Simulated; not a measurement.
# Valence spectra of PtSe₂ from ultraviolet to X-rays

Sudovikovite (PtSe₂) (space group P3̄m1, No. 164), with a = 3.724 Å and c = 5.062 Å. Calculated with the PBEsol functional (a plane-wave cutoff of 420 eV and 12 × 12 × 6 k-points); the density of states was taken on 12 × 12 × 8 k-points. Each shell's density of states is weighted with its atomic cross section and broadened (Gaussian of 0.1 eV, Lorentzian of 0.05 eV growing by 0.05 eV per eV of depth).

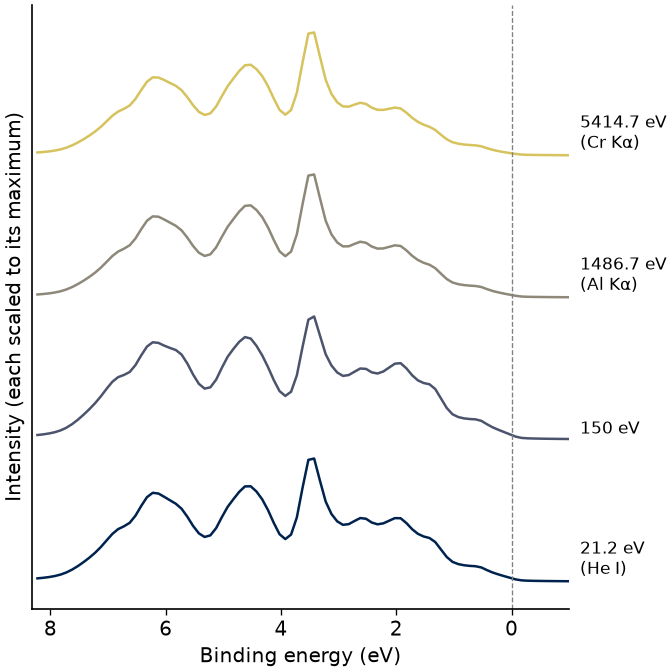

Shares of the plotted intensity:

| photon energy | Pt 5d (%) | Se 4p (%) |
| --- | --- | --- |
| 21.2 eV (He I) | 64 | 36 |
| 150 eV | 49 | 45 |
| 1486.7 eV (Al Kα) | 74 | 23 |
| 5414.7 eV (Cr Kα) | 78 | 17 |

The strongest peak in the plot stays near 3.4 eV at every photon energy. Pt 5d gives 64 % of the plotted intensity at 21.2 eV and 78 % at 5414.7 eV. Another strong line lies outside the plot: Se 4s at 13.7 eV (with 150 eV photons).

The levels are Kohn–Sham ones, so measured peaks can lie elsewhere, and satellites and background are missing. Spin–orbit coupling is left out; with Pt it would split and shift some states.

The run (SCF and DOS, PBEsol, PtSe2, 3 atoms, k-mesh 12×12×6, cutoff 420 eV, dense mesh 12×12×8) took 5.4 s on 4 threads of Intel Xeon Platinum 8375C at 2.90GHz (Ice Lake), shared host.
